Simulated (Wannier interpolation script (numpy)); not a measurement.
# Spin Hall conductivity of Rh by two programs

Rh, hexagonal, space group P6₃/mmc (No. 194), a = 2.731 Å and c = 4.428 Å. The same cell went through two programs with PBE and spin–orbit coupling: the unnamed code with norm-conserving potentials and a cutoff of 960 eV, Quantum ESPRESSO with norm-conserving potentials and 1020 eV. Both sets of Wannier functions (6 × 6 × 3 k-points) were summed by one script, so the plot compares the states and their Wannier functions, not the sum. Here σ^z_xy means spin along z carried along x by a field along y, in units of (ħ/e) S/cm; papers that use ħ/2e print twice the number. Here x lies along a and z along c.

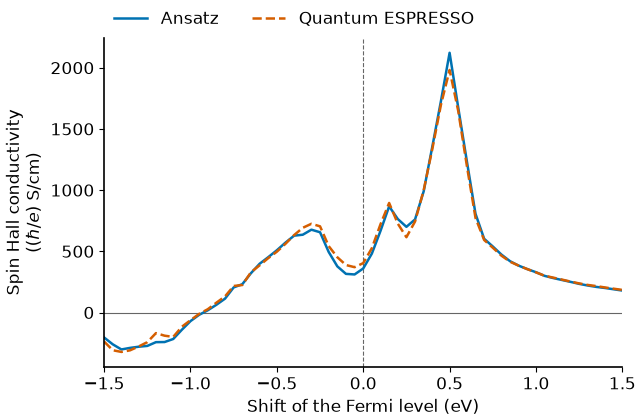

At the Fermi level the spin Hall conductivity σ^z_xy is 360 with the unnamed code and 404 (ħ/e) S/cm with Quantum ESPRESSO. Over the range shown the curves lie at most 140 (ħ/e) S/cm apart, at +0.50 eV, or 7 % of the largest value. Only the intrinsic part is computed, which comes from the bands of the perfect crystal; scattering at impurities adds to it in experiment. This is not the usual form of Rh, which has the space group Fm3̄m.

Measured cost of this study's runs, whether or not they are used above (PBE, spin-orbit, Rh, 2 atoms), on shared hosts:

| program | run | k-mesh | cutoff | hardware | wall time |
| --- | --- | --- | --- | --- | --- |
| Wannier interpolation script | sums over meshes up to 78×78×39 | 6×6×3 | 960 eV | 2 threads of Arm Neoverse V2 | 69 s |
| Quantum ESPRESSO's pw.x | SCF | 9×9×5 | 1020.4 eV | 2 MPI ranks of Arm Neoverse V2 | 50 s |
| Quantum ESPRESSO's pw.x | states at fixed density | 6×6×3 | 1020.4 eV | 2 MPI ranks of Arm Neoverse V2 | 4.2 min |
| Wannier interpolation script | sums over meshes up to 78×78×39 | 6×6×3 | 1020.4 eV | 2 threads of Arm Neoverse V2 | 45 s |

Each time is that of one step. Some steps read the files of earlier runs, which need not all be listed here.
